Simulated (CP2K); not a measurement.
# A series of single points on AlCo

System: AlCo (Pm-3m, 2 atoms in the cell).
Method: Kohn-Sham DFT of a periodic cell, PBEsol, GTH-PBE with UZH-TZVP basis, spin-polarised (CP2K 2026.2).

The 6 runs differ only in the geometry, by an even scaling of the cell at fixed fractional positions. The structure derives from a Materials Project entry.

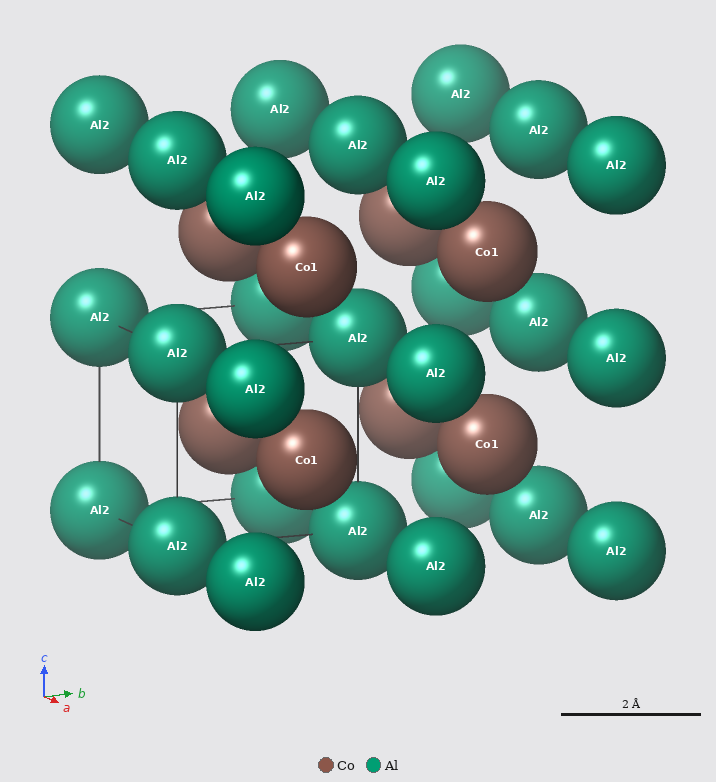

Figure 1. The structure of run 4 (spheres-only view of the cell of the calculation, repeated 2 × 2 × 2, seen slightly off an axis; atoms are numbered from 1 in the order of the input).

## Input of run 4
```
&GLOBAL
  PROJECT alco_eos
  RUN_TYPE ENERGY_FORCE
  PRINT_LEVEL LOW
&END GLOBAL
&FORCE_EVAL
  METHOD QS
  STRESS_TENSOR ANALYTICAL
  &DFT
    BASIS_SET_FILE_NAME BASIS_MOLOPT_UZH
    POTENTIAL_FILE_NAME POTENTIAL_UZH
    UKS T
    MULTIPLICITY 3
    WFN_RESTART_FILE_NAME previous-RESTART.kp
    &MGRID
      CUTOFF 850
      REL_CUTOFF 60
      NGRIDS 4
    &END MGRID
    &QS
      METHOD GPW
      EPS_DEFAULT 1.0E-10
    &END QS
    &KPOINTS
      SCHEME MONKHORST-PACK 9 9 9
      GAMMA_CENTERED T
      SYMMETRY T
      SYMMETRY_BACKEND SPGLIB
    &END KPOINTS
    &SCF
      SCF_GUESS RESTART
      EPS_SCF 1.0E-6
      MAX_SCF 150
      ADDED_MOS 13 15
      CHOLESKY OFF
      EPS_EIGVAL 1.0E-7
      &DIAGONALIZATION ON
        ALGORITHM STANDARD
      &END DIAGONALIZATION
      &MIXING ON
        METHOD PULAY_MIXING
        ALPHA 0.4
        BETA 1.5
        NBUFFER 6
      &END MIXING
      &SMEAR ON
        METHOD FERMI_DIRAC
        ELECTRONIC_TEMPERATURE [K] 580.226
      &END SMEAR
    &END SCF
    &XC
      &XC_FUNCTIONAL
        &PBE
          PARAMETRIZATION PBESOL
        &END PBE
      &END XC_FUNCTIONAL
    &END XC
    &PRINT
      &KPOINTS ON
      &END KPOINTS
      &MULLIKEN ON
      &END MULLIKEN
      &MO ON
        ENERGIES T
        OCCUPATION_NUMBERS T
        &EACH
          QS_SCF 0
        &END EACH
        ADD_LAST NUMERIC
      &END MO
    &END PRINT
  &END DFT
  &SUBSYS
    &CELL
      A 2.8380752986 0.0000000000 0.0000000000
      B 0.0000000000 2.8380752986 0.0000000000
      C 0.0000000000 0.0000000000 2.8380752986
      PERIODIC XYZ
    &END CELL
    &COORD
      SCALED
      Co  0.5000000000 0.5000000000 0.5000000000
      Al  0.0000000000 0.0000000000 0.0000000000
    &END COORD
    &KIND Co
      BASIS_SET TZVP-MOLOPT-PBE-GTH-q17
      POTENTIAL GTH-PBE-q17
      MAGNETIZATION 2.0
    &END KIND
    &KIND Al
      BASIS_SET TZVP-MOLOPT-PBE-GTH-q3
      POTENTIAL GTH-PBE-q3
    &END KIND
    &PRINT
      &ATOMIC_COORDINATES ON
      &END ATOMIC_COORDINATES
      &CELL ON
      &END CELL
    &END PRINT
  &END SUBSYS
  &PRINT
    &FORCES ON
    &END FORCES
    &STRESS_TENSOR ON
    &END STRESS_TENSOR
  &END PRINT
&END FORCE_EVAL
```

Command:
```bash
OMP_NUM_THREADS=1 cp2k.psmp -i alco_eos.inp -o alco_eos.out
```

Run 5 differs from it as follows:
```diff
-      A 2.8380752986 0.0000000000 0.0000000000
-      B 0.0000000000 2.8380752986 0.0000000000
-      C 0.0000000000 0.0000000000 2.8380752986
+      A 2.8565048754 0.0000000000 0.0000000000
+      B 0.0000000000 2.8565048754 0.0000000000
+      C 0.0000000000 0.0000000000 2.8565048754
```

## Results, with one run withheld

| run | volume per atom (Å³) | free energy per atom, from the lowest run given (meV) | pressure (GPa) |
| --- | --- | --- | --- |
| 1 | 10.533 | 38.42 | 16.44 |
| 2 | 10.758 | 19.13 | 11.24 |
| 3 | 10.982 | 6.73 | 6.56 |
| 4 | 11.430 | 0.00 | −1.47 |
| 5 | 11.654 | ? | ? |
| 6 | 11.878 | 13.59 | −8.02 |

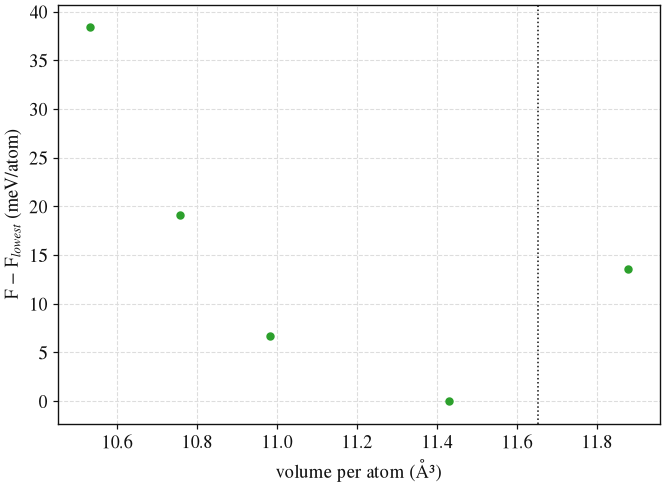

Figure 2. Free energy per atom of the runs given; the dotted line marks run 5.

What should run 5 give?

A cubic polynomial in V^(−2/3) (the Birch–Murnaghan form), fitted to the 5 runs given, misses them by at most 0.02 meV per atom. With x = V^(−2/3) − 0.20098 Å⁻², it reads F = 2.795 + 2230.2 x + 3.8757e+05 x² + 12703 x³ (meV per atom). At run 5 it gives 4.49 meV per atom, and the run itself gives 4.51. The slope of the fit gives a pressure −dF/dV of −4.92 GPa there, and the run prints −4.91 GPa. The fit has its minimum at 11.341 Å³ per atom, where V d²F/dV² gives 191 GPa: the bulk modulus at this level, since symmetry fixes the shape and the positions.

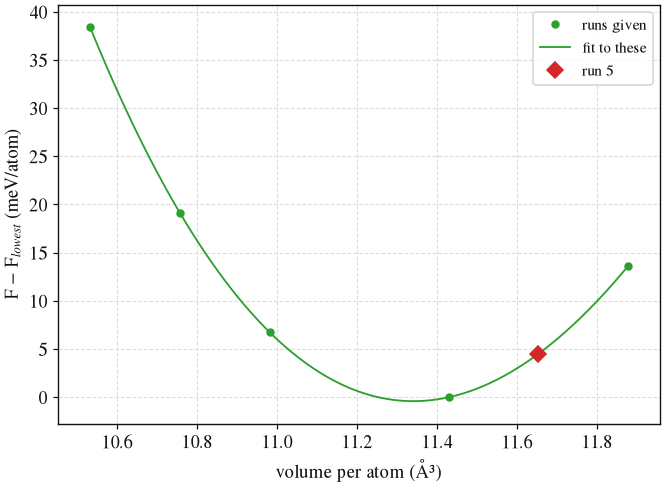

Figure 3. The fit and the withheld run.

## Some lines of the output (run 5)
```
[...]
 CELL| Volume [angstrom^3]:                                            23.307995
 CELL_REF| Volume [angstrom^3]:                                        23.307995
                        Smear method:                                FERMI_DIRAC
  Step     Update method      Time    Convergence         Total energy    Change
  Fermi energy:                                                 0.41852606579175
  Total energy:                                              -147.29935438421197
  Total energy (extrapolated to T->0):                       -147.29926249039033
 MO| E(Fermi):            0.418526 a.u.         11.388673 eV
```

Timing: 6 timed runs behind this (PBEsol single point; inputs of 2 atoms) needed 77 s to 2 min of wall time each (median 86 s), on one thread of Arm Neoverse V2. The hosts were shared, so the times are rough.
